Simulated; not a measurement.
# Which axis? Three views of RuAs

RuAs, orthorhombic, space group Pnma (No. 62), a = 5.688 Å, b = 3.303 Å and c = 6.339 Å. This is the relaxed structure, by PBEsol.

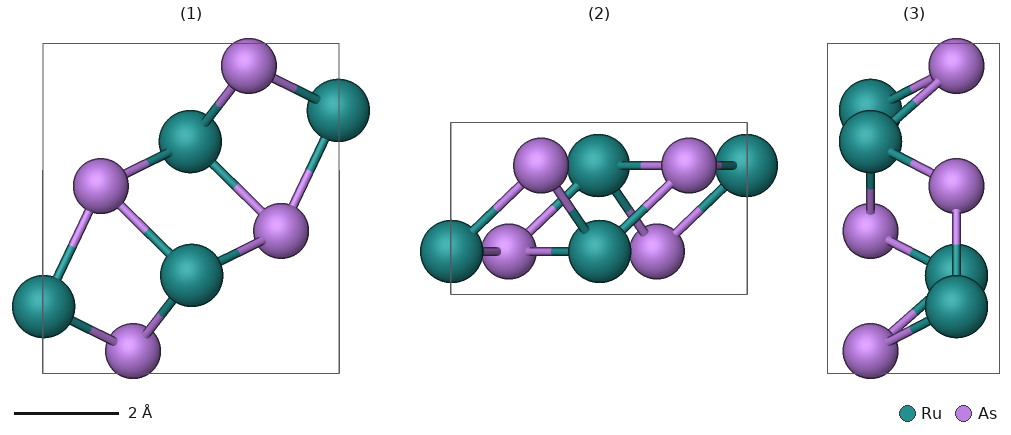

**Panel (1) looks down which axis?** Down b: its outline is spanned by a and c (5.69 by 6.34 Å), which the scale bar confirms.

**Panel (2) looks down which axis?** Down c: its outline is spanned by a and b (5.69 by 3.30 Å), which the scale bar confirms.

**Panel (3) looks down which axis?** Down a: its outline is spanned by b and c (3.30 by 6.34 Å), which the scale bar confirms.

The run (cell relaxation, PBEsol, AsRu, 8 atoms, k-mesh 8×12×8, cutoff 420 eV) took 1.9 min on 8 threads of Arm Neoverse V1, shared host.
